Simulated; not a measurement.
**Sr2GaSbO6: optical spectrum from first principles**

Aim: the dielectric function of Sr2GaSbO6, and the optical constants that follow from it.

Method: DFT, PBE, plane-wave PAW, default files, scalar-relativistic, independent-particle optical response without local fields.

## 1. The structure

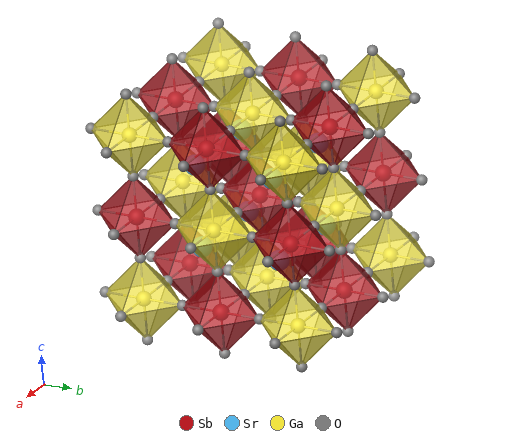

The cell as given, from a free direction (antimony red, strontium blue, gallium yellow, oxygen grey). This picture shows the conventional cell, with its axes. Some periodic images of atoms are drawn too.

## 2. Ground state and bands

First the ground state: is it a metal or has it a gap?

This step: DFT, PBE, plane-wave PAW, default files, scalar-relativistic, ground state.

File input.yaml:

```yaml
crystal:
  lattice:
    - [0.0, 3.988719, 3.988719]
    - [3.988719, 0.0, 3.988719]
    - [3.988719, 3.988719, 0.0]
  atoms:
    - { symbol: Sb, position: [0.5, 0.5, 0.5] }
    - { symbol: Sr, position: [0.75, 0.75, 0.75] }
    - { symbol: Sr, position: [0.25, 0.25, 0.25] }
    - { symbol: Ga, position: [0.0, 0.0, 0.0] }
    - { symbol: O, position: [0.250112, 0.749888, 0.749888] }
    - { symbol: O, position: [0.250112, 0.749888, 0.250112] }
    - { symbol: O, position: [0.749888, 0.250112, 0.250112] }
    - { symbol: O, position: [0.749888, 0.749888, 0.250112] }
    - { symbol: O, position: [0.250112, 0.250112, 0.749888] }
    - { symbol: O, position: [0.749888, 0.250112, 0.749888] }
kpoints:
  mp_grid: { grid: [5, 5, 5] }
  band_path:
    path:
      - [[0.0, 0.0, 0.0], [0.5, 0.0, 0.5], [0.5, 0.25, 0.75], [0.375, 0.375, 0.75], [0.0, 0.0, 0.0], [0.5, 0.5, 0.5], [0.625, 0.25, 0.625], [0.5, 0.25, 0.75], [0.5, 0.5, 0.5], [0.375, 0.375, 0.75]]
      - [[0.625, 0.25, 0.625], [0.5, 0.0, 0.5]]
    npoints: 7
scf:
  occupations: { method: fermi_dirac, width: 0.05 }
  n_extra_bands: 14
hamiltonian:
  xc: pbe
  pseudopotentials: { kind: paw }
output:
  forces: true
  stress: true
  populations: true
  write_bands: true
```

On the command line:

```
$ dft run input.yaml --threads 4 --pin off --max-ram 8192MiB --backend cpu --events-out ev --progress --plain --runs-dir out
```

Numbers of over 12 decimals in the logs are rounded to 6 here.

The log of the run:

```text
scf.n_extra_bands = 14 over 42 filled bands (N_el = 84.0): the run solves 56 bands
Engine: dft, aarch64-unknown-linux-gnu
Pseudopotentials: kind: paw
Pseudopotential: Sb, paw, valence charge 15, recommended cutoff 420 eV (normal), Sb.paw
Pseudopotential: Sr, paw, valence charge 10, recommended cutoff 420 eV (normal), Sr.paw
Pseudopotential: Ga, paw, valence charge 13, recommended cutoff 420 eV (normal), Ga.paw
Pseudopotential: O, paw, valence charge 6, recommended cutoff 420 eV (normal), O.paw
Functional definition: PBE
  parameter kappa = 0.804
  parameter beta = 0.066725
  exchange = pbe_x(kappa = kappa, mu = beta*pi^2/3)
  correlation = pbe_c(beta = beta)
Crystal: 10 atoms, lattice volume = 126.920 Å³
Basis set: ecut = 420 eV, 2445 PW (Γ), exchange–correlation on 80×80×80 points (8 copies of the dense FFT grid, shifted against one another)
Bands: 56, of which v1, the nominal top of the filled ones, is band 42 counted from 1 (41 counted from 0)
Symmetry: 48 space group operations
Space group: Fm-3m (ITA 225), of the structure as read, at distance tolerance 5.0e-5 Å
k-points: 10 of 125
Non-local potential: Sb, projectors of the file, l = 0: 2, l = 1: 2, l = 2: 2, l = 3: 2
Non-local potential: Sr, projectors of the file, l = 0: 3, l = 1: 2, l = 2: 2
Non-local potential: Ga, projectors of the file, l = 0: 2, l = 1: 2, l = 2: 3, l = 3: 1
Non-local potential: O, projectors of the file, l = 0: 2, l = 1: 2, l = 2: 1
PAW form: soft (Blöchl's): semilocal exchange-correlation on the pseudo side does not see the compensation charge
PAW one-centre angular grid: Sb, 590 points (default); XC on 64 Gauss nodes
PAW one-centre angular grid: Sr, 110 points (default); XC on 64 Gauss nodes
PAW one-centre angular grid: Ga, 590 points (default); XC on 64 Gauss nodes
PAW one-centre angular grid: O, 110 points (default); XC on 64 Gauss nodes
Initial density: superposition of atomic densities (neutral atoms: chi_scale 0, normalization atom), corrected by the library's trained network
Initial wavefunctions: pseudopotential atomic-orbital guess
Functional: x = pbe(κ = 0.804, μ = 0.219515), c = pbe(β = 0.066725)
SCF iter   1: F=—  HF=-20767.373187 eV  |F-HF|=—  |Δ(HF+E_count)|=         —  Δρ=1.24e-3  dr2=1.58e-3  ethr=1.77e-3  ⟨swp⟩=7.8  Hψ=2816  notcnv=0  defer=22
preconditioner: auto → Resta (q_TF=auto, 2.547 Å⁻¹)  ε∞=3.5  [insulator: Δε(μ)=0.768 eV  Ē_g=18.811 eV  σ=0.050 eV  W_gap=1.00  n_scr=26 (ndim 8)  ℏωp=29.5 eV  f_vac=0.001  D(μ)=0.00/eV (n_scr^D=0)  ε∞_Penn≈3.5]
SCF iter   2: F=—  HF=-20767.377680 eV  |F-HF|=—  |Δ(HF+E_count)|=   4.49e-3  Δρ=1.02e-3  dr2=1.62e-3  ethr=1.88e-6  ⟨swp⟩=3.0  Hψ=1167  notcnv=0  defer=42
SCF iter   3: F=—  HF=-20767.377465 eV  |F-HF|=—  |Δ(HF+E_count)|=   2.15e-4  Δρ=4.32e-4  dr2=4.31e-4  ethr=1.88e-6  ⟨swp⟩=2.0  Hψ=645  notcnv=0  defer=42
SCF iter   4: F=—  HF=-20767.377422 eV  |F-HF|=—  |Δ(HF+E_count)|=   4.30e-5  Δρ=2.08e-4  dr2=3.91e-5  ethr=5.13e-7  ⟨swp⟩=2.0  Hψ=887  notcnv=0  defer=42
SCF iter   5: F=—  HF=-20767.377429 eV  |F-HF|=—  |Δ(HF+E_count)|=   6.78e-6  Δρ=5.71e-5  dr2=3.23e-6  ethr=4.65e-8  ⟨swp⟩=2.0  Hψ=884  notcnv=0  defer=42
SCF iter   6: F=—  HF=-20767.377428 eV  |F-HF|=—  |Δ(HF+E_count)|=   1.44e-6  Δρ=2.56e-5  dr2=7.53e-7  ethr=3.85e-9  ⟨swp⟩=2.0  Hψ=726  notcnv=0  defer=42
SCF iter   7: F=—  HF=-20767.377427 eV  |F-HF|=—  |Δ(HF+E_count)|=   2.27e-7  Δρ=8.58e-6  dr2=1.02e-7  ethr=8.97e-10  ⟨swp⟩=2.0  Hψ=705  notcnv=0  defer=42
SCF iter   8: F=-20767.377427 eV  HF=-20767.377427 eV  |F-HF|=1.35e-9  |Δ(HF+E_count)|=   1.96e-8  Δρ=1.84e-6  dr2=3.71e-9  ethr=1.19e-10  ⟨swp⟩=11.4  Hψ=2550  notcnv=0
SCF 1 converged in 8 iterations: F = -20767.377427 eV  dr2 = 3.71e-9
  greatest PAW one-centre occupation: 0.997 electrons in one spin orbital (limit 2), on the Ga atom at site 3 (counted from 0), in its partial waves of l = 2
NSCF: frozen V_eff on 72 k-points
SCF converged after 8 iterations
Free energy (F): -20767.377427 eV
Harris-Foulkes:  -20767.377427 eV  (|F-HF|=1.35e-9)
Internal energy: -20767.377402 eV  (E = F + TS)
E sigma→0 (E₀):  -20767.377415 eV
Entropy (-TS):   -0.000025 eV (-0.003 meV/atom)
Fermi energy:    9.927737 eV
--- Per-component energies (eV) ---
  E_band       = -226.006419
  E_kinetic    = 1872.920149
  E_local      = -6438.618106  (includes V_loc(G=0)·N_el)
  E_nonlocal   = 1498.421118
  E_hartree    = 2563.269515
  E_xc         = -998.364693
  E_vxc        = -1046.463864  (∫ρ·V_xc dr)
  E_paw        = -12924.291190  (= ΣΔE_a)
  E_vpaw       = -1238.815964  (= ΣTr[D̂ρ^β])
  E_aug_tail   = 0.014585  (compensation charges beyond the density's cutoff)
  E_ewald      = -6340.728780
  E_smearing   = -0.000025  (= −TS)
  E_closure    = -0.000000  (closes the sum)
  Σ components = -20767.377427   (vs F -20767.377427, Δ=0.00e0)
--- Forces (eV/Å), atoms counted from 1 ---
  atom   1  Sb     0.00000000     0.00000000    -0.00000000
  atom   2  Sr     0.00000000    -0.00000000    -0.00000000
  atom   3  Sr    -0.00000000    -0.00000000    -0.00000000
  atom   4  Ga     0.00000000    -0.00000000     0.00000000
  atom   5  O      0.01298110    -0.00000000     0.00000000
  atom   6  O      0.00000000    -0.01298110     0.00000000
  atom   7  O     -0.01298110     0.00000000     0.00000000
  atom   8  O     -0.00000000     0.00000000     0.01298110
  atom   9  O      0.00000000     0.00000000    -0.01298110
  atom  10  O      0.00000000     0.01298110     0.00000000
  max |Σ_I F_I| component: 3.47e-18 eV/Å
--- Stress (GPa, compression-positive) ---
       -0.225165       0.000000       0.000000
       -0.000000      -0.225165       0.000000
       -0.000000      -0.000000      -0.225165
  P = ⅓ Tr σ = -0.2252 GPa (-2.252 kbar)
--- Band table (eV; the first three rows and the last of 10) ---
  k-point 0: bands = [... 38 lower, 8.6922, 9.4987, 9.4987, 9.4987, 10.2441, 14.9228, 14.9228, 15.1282, ... 10 higher]
  k-point 1: bands = [... 38 lower, 8.6885, 9.2420, 9.2420, 9.3800, 11.3054, 15.2462, 15.3556, 15.3556, ... 10 higher]
  k-point 2: bands = [... 38 lower, 8.7260, 8.9551, 8.9551, 9.0900, 12.9394, 14.8038, 16.2463, 16.2463, ... 10 higher]
  k-point 9: bands = [... 38 lower, 8.3241, 8.4654, 8.7923, 9.1025, 14.0735, 15.7526, 16.7050, 17.0888, ... 10 higher]
--- Löwdin populations: 10 sites ---
  site symbol       q [e]
     0     Sb     12.8833
     1     Sr      8.1969
     2     Sr      8.1969
     3     Ga     12.2146
     4      O      6.9539
     5      O      6.9539
     6      O      6.9539
     7      O      6.9539
     8      O      6.9539
     9      O      6.9539
  spilling = 0.009341 (of n_electrons = 84.000000)
```

The job ended after 12 s (4 threads of Arm Neoverse N1, shared host; peak memory 0.61 GiB; 37 s of CPU time).

In the SCF lines HF is the Harris–Foulkes energy and dr2 the Hartree energy of the density residual, in eV; the loop may stop once dr2 is under the threshold and the program's other checks hold. Hψ counts applications of the Hamiltonian.

Numbers from this step:

```
free energy                  : -20767.3774 eV
Fermi energy                 : 9.928 eV
gap by band count            : 0.7454 eV
electrons                    : 84
symmetry operations          : 48
pressure                     : -0.2252 GPa
volume                       : 126.9 Å³
gap on the path              : 0.7454 eV
least direct gap on the path : 0.7454 eV
```

There is a gap, 0.75 eV on the path, so no carriers' term is needed. The cell is left with a pressure of -0.2 GPa and forces up to 0.01 eV/Å, as it stands unrelaxed at this level.

The electronic bands at the labelled points (eV, zero at the Fermi level; v1 is the highest filled band, c1 the lowest empty one):

```
    point     v4     v3     v2     v1    c1    c2    c3    c4
        Γ  -1.24  -0.43  -0.43  -0.43  0.32  5.00  5.00  5.20
        X  -1.65  -1.65  -1.52  -0.51  4.26  6.75  6.75  6.92
        W  -1.61  -1.56  -1.00  -1.00  4.49  5.91  7.08  7.08
        K  -1.55  -1.51  -1.38  -0.71  4.37  5.85  6.97  6.98
        Γ  -1.24  -0.43  -0.43  -0.43  0.32  5.00  5.00  5.20
        L  -1.09  -1.03  -1.03  -0.96  3.50  4.52  6.67  6.67
        U  -1.55  -1.51  -1.38  -0.71  4.37  5.85  6.97  6.98
        W  -1.61  -1.56  -1.00  -1.00  4.49  5.91  7.08  7.08
        L  -1.09  -1.03  -1.03  -0.96  3.50  4.52  6.67  6.67
        K  -1.55  -1.51  -1.38  -0.71  4.37  5.85  6.97  6.98
jump to U  -1.55  -1.51  -1.38  -0.71  4.37  5.85  6.97  6.98
        X  -1.65  -1.65  -1.52  -0.51  4.26  6.75  6.75  6.92
```

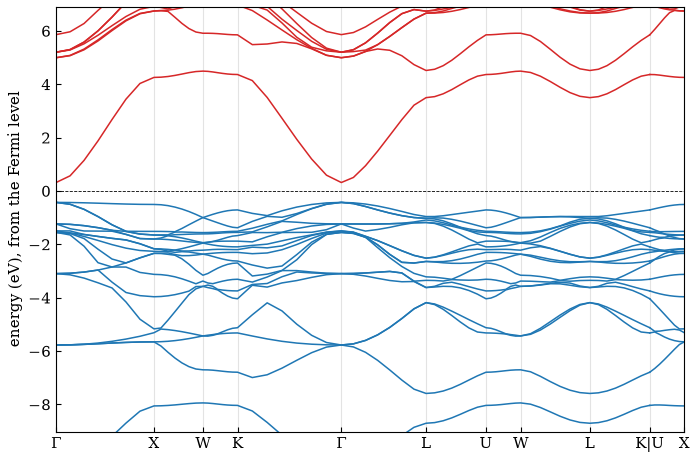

Electronic bands along the path; lines of filled and empty bands in two colours.

## 3. Spectrum

The spectrum is a sum over vertical transitions between filled and empty bands at the fixed density, so many empty bands are needed.

This step: DFT, PBE, plane-wave PAW, default files, scalar-relativistic, independent-particle optical response without local fields.

input.yaml, the sections that differ from step 2:

```yaml
kpoints:
  mp_grid: { grid: [5, 5, 5] }
scf:
  occupations: { method: fixed }
output:
  optics:
    e_range: [0, 15]
    de: 0.05
    sigma: 0.1
    nscf_kmesh: { grid: [6, 6, 6] }
    bands: { spectra_wanted_up_to: 15 }
# crystal, hamiltonian: as in step 2
```

The log of the run:

```text
[...]
Crystal: 10 atoms, lattice volume = 126.920 Å³
Basis set: ecut = 420 eV, 2445 PW (Γ)
Bands: 52, of which v1, the nominal top of the filled ones, is band 42 counted from 1 (41 counted from 0)
Symmetry: 48 space group operations
[...]
k-points: 10 of 125
[...]
SCF iter   1: F=—  HF=-20767.373988 eV  |F-HF|=—  |Δ(HF+E_count)|=         —  Δρ=1.16e-3  dr2=1.20e-3  ethr=1.77e-3  ⟨swp⟩=5.4  Hψ=2033  notcnv=0  defer=73
[...]
SCF iter  10: F=-20767.377586 eV  HF=-20767.377586 eV  |F-HF|=0.00e0  |Δ(HF+E_count)|=  4.37e-11  Δρ=4.73e-8  dr2=2.75e-12  ethr=1.00e-12  ⟨swp⟩=14.8  Hψ=2605  notcnv=0
SCF 1 converged in 10 iterations: F = -20767.377586 eV  dr2 = 2.75e-12
[...]
NSCF: frozen V_eff on 16 k-points
[...]
output.optics: what the bands over the 91 summed would add to eps1, eps2 and the energy-loss function is held between a lower and an upper bound (8 Lanczos steps). eps1, eps2 and their loss function (loss_summed_bands) are given on every row as the summed bands alone make them. Along an axis, on a row where the two bounds hold the loss function to about 1 % of the greater of itself and 0.5 % of |1/eps|, its cell (loss_completed) is given, with the completed eps1 and eps2 that it is formed of (a cell that is left empty reads nan in the table and null in the record). The two bounds hold it so along every axis on all 301 rows up to 15.000 eV. [rest of the remark cut]
SCF converged after 10 iterations
Free energy (F): -20767.377586 eV
[...]
Internal energy: -20767.377586 eV  (E = F + TS)
E sigma→0 (E₀):  -20767.377586 eV
Fermi energy:    9.498756 eV
[...]
--- Band table (eV; the first three rows and the last of 10) ---
  k-point 0: bands = [... 38 lower, 8.6922, 9.4988, 9.4988, 9.4988, 10.2441, 14.9228, 14.9228, 15.1283, ... 6 higher]
  k-point 1: bands = [... 38 lower, 8.6886, 9.2420, 9.2420, 9.3800, 11.3055, 15.2462, 15.3556, 15.3556, ... 6 higher]
  k-point 2: bands = [... 38 lower, 8.7260, 8.9551, 8.9551, 9.0900, 12.9395, 14.8038, 16.2463, 16.2463, ... 6 higher]
  k-point 9: bands = [... 38 lower, 8.3241, 8.4655, 8.7923, 9.1026, 14.0735, 15.7527, 16.7050, 17.0888, ... 6 higher]
```

Run time: 82 s. Hardware: 4 threads; peak memory 1.2 GiB.

Read-outs, printed or worked out from the files:

| Item | Value |
| --- | --- |
| electronic dielectric constant ε∞, mean over x, y and z (by symmetry where fewer were run) | 4.665 |
| absorption onset, first axis (α over 10⁴ cm⁻¹, or the direct gap if that lies higher) | 1.583 eV |
| main peak of Im epsilon, first axis | 7.659 eV |
| photocurrent from vertical transitions in a film 500 nm thick on a perfect mirror (two passes), AM1.5G, no front reflection, all carriers collected | 26.53 mA/cm² |
| least direct gap on the mesh | 0.7454 eV |
| bands summed | 91 |
| spectra valid up to | 25.10 eV |
| program's estimate of the k-sum error in Im epsilon | 0.1 % |
| electrons in the f-sum | 46.13 |

The Im ε, any direction has structure finer than the step of the table below, so its rows give means over 1 eV, whole bins alone (the curve runs from 0 to 15 eV). Peaks (eV: height): 7.7: 6.84, 10.7: 3.40, 12.9: 3.42.

Table of Im ε, any direction by photon energy; means over each step:

```
photon energy (eV)  Im ε, any direction
                 1              0.00353
                 2                0.773
                 3                0.977
                 4                 1.04
                 5                 1.06
                 6                 2.43
                 7                 4.09
                 8                 5.79
                 9                 4.90
                10                 3.08
                11                 2.79
                12                 2.13
                13                 2.87
                14                 1.85
```

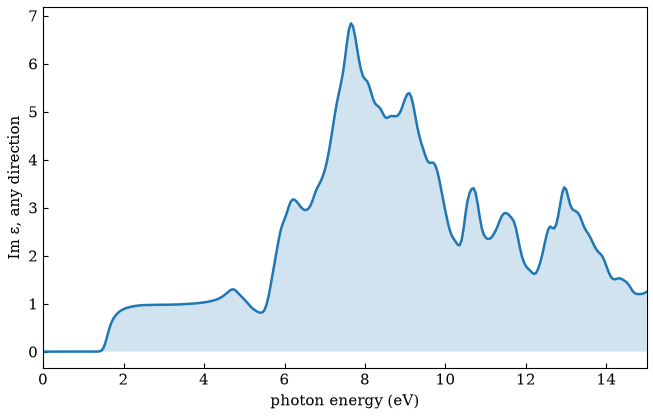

Im ε, any direction, plotted against photon energy.

Re ε, any direction against photon energy:

```
photon energy (eV)  Re ε, any direction
                 0                 4.66
                 1                 4.83
                 2                 5.09
                 3                 4.70
                 4                 4.79
                 5                 4.85
                 6                 6.26
                 7                 6.10
                 8                 2.67
                 9                 1.74
                10              0.00924
                11                0.720
                12                0.652
                13                0.825
                14             -0.00159
                15                0.859
```

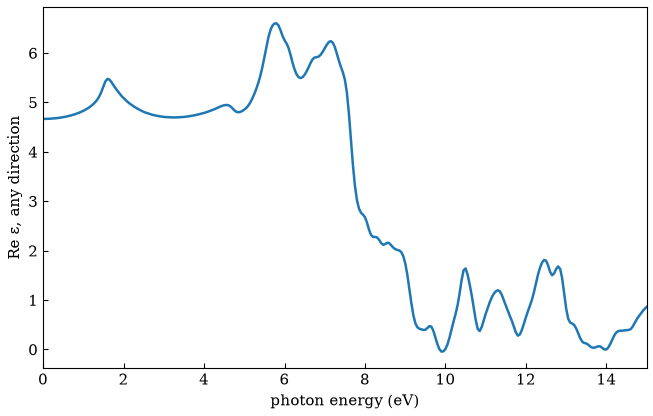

Re ε, any direction against photon energy.

The reflectivity at normal incidence, any direction has structure finer than the step of the table below, so its rows give means over 1 eV, whole bins alone (the curve runs from 0 to 15 eV). Peaks (eV: height): 7.7: 29.2, 9.2: 28.6, 10.8: 21.5, 11.8: 19.5, 13.4: 21.5.

The reflectivity at normal incidence, any direction by photon energy; means over each step:

```
photon energy (eV)  reflectivity at normal incidence, any direction (%)
                 1                                                 14.2
                 2                                                 15.3
                 3                                                 14.3
                 4                                                 14.6
                 5                                                 15.4
                 6                                                 20.3
                 7                                                 23.2
                 8                                                 26.7
                 9                                                 26.1
                10                                                 21.0
                11                                                 17.3
                12                                                 13.9
                13                                                 18.3
                14                                                 17.3
```

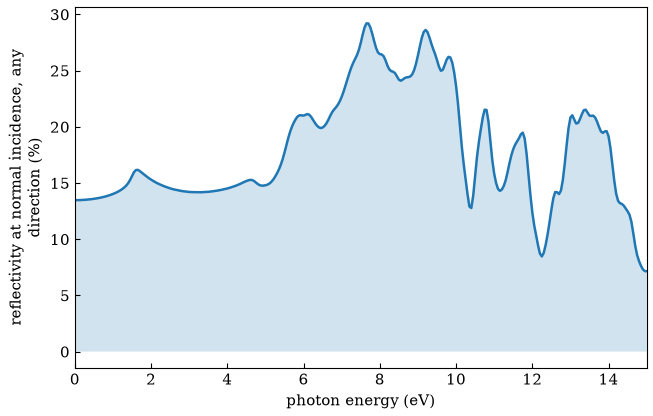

Reflectivity at normal incidence, any direction, plotted against photon energy.

The refractive index n and extinction k by photon energy:

```
photon energy (eV)      n       k
                 0   2.16       0
                 1   2.20  5.6e-5
                 2   2.26   0.195
                 3   2.18   0.224
                 4   2.20   0.233
                 5   2.22   0.245
                 6   2.56   0.539
                 7   2.58   0.734
                 8   2.12    1.34
                 9   1.91    1.38
                10   1.21    1.21
                11   1.27   0.939
                12   1.13   0.789
                13   1.47    1.15
                14  0.943   0.943
                15   1.09   0.572
```

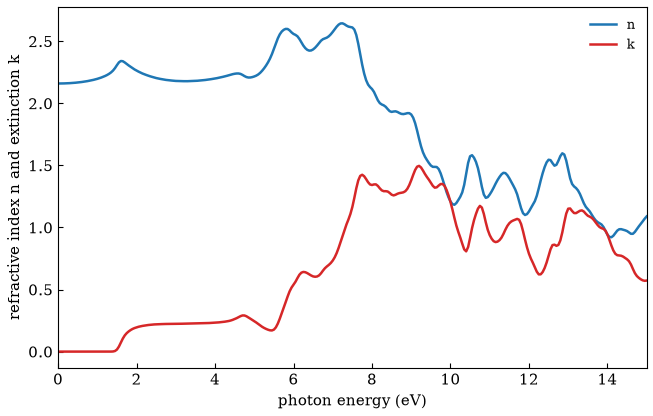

Refractive index n and extinction k against photon energy.

Values under 1 per cm are given as 1. Absorption coefficient, any direction against photon energy:

```
photon energy (eV)  absorption coefficient, any direction (1/cm)
                 0                                             1
                 1                                          5.70
                 2                                         39584
                 3                                         68075
                 4                                         94542
                 5                                         1.2e5
                 6                                         3.3e5
                 7                                         5.2e5
                 8                                         1.1e6
                 9                                         1.3e6
                10                                         1.2e6
                11                                         1.0e6
                12                                         9.6e5
                13                                         1.5e6
                14                                         1.3e6
                15                                         8.7e5
```

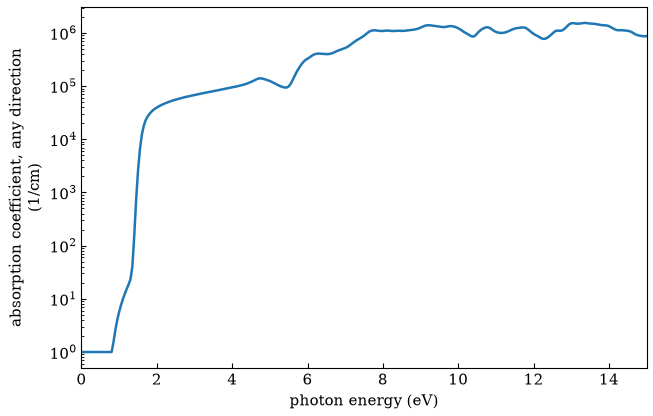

Absorption coefficient, any direction against photon energy.

From ε follow the optical constants at some laser and lamp lines:

```
wavelength (nm)     n      k  R (%)        1/α
           1550  2.18  0.000   13.8  over 1 mm
            800  2.33  0.040   16.0     1.6 µm
            633  2.27  0.191   15.4     264 nm
            532  2.22  0.215   14.7     196 nm
            405  2.18  0.224   14.2     144 nm
            308  2.20  0.234   14.5     105 nm
            248  2.22  0.245   14.8      80 nm
```

Rows near the edge hang on the gap, which this functional as a rule makes too small, and phonon-assisted absorption is left out.

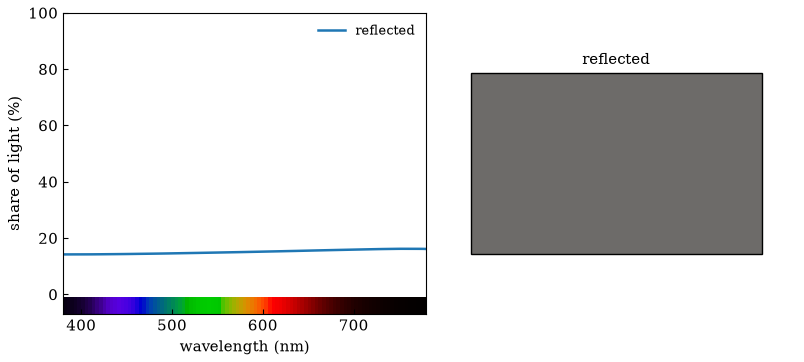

Light reflected across the visible range, with the colour that it makes of daylight (sRGB).

In reflection the computed colour is grey: x = 0.318, y = 0.333, luminous reflectivity 15 %.

The f-sum over the summed bands holds 46.1 of the cell's 84 electrons outside the frozen cores, 48 of which lie in bands more than 12 eV below the Fermi level, whose transitions come at higher energies. Up to 15 eV the strength has a mean oscillator energy of 8.2 eV, and these transitions give 80 % of ε∞ − 1 along x; the rest comes from higher ones.

(Continued in part 2 of 2.)

[Logs are printed without paths, hosts, clocks, repeated set-up lines and the standing remarks that a program may print on its own settings, such as how far it seeks lower states.]

[Hosts, paths, dates, database ids (printed as entryN), source tags and the programs' standing remarks are cut or masked in the printed files.]
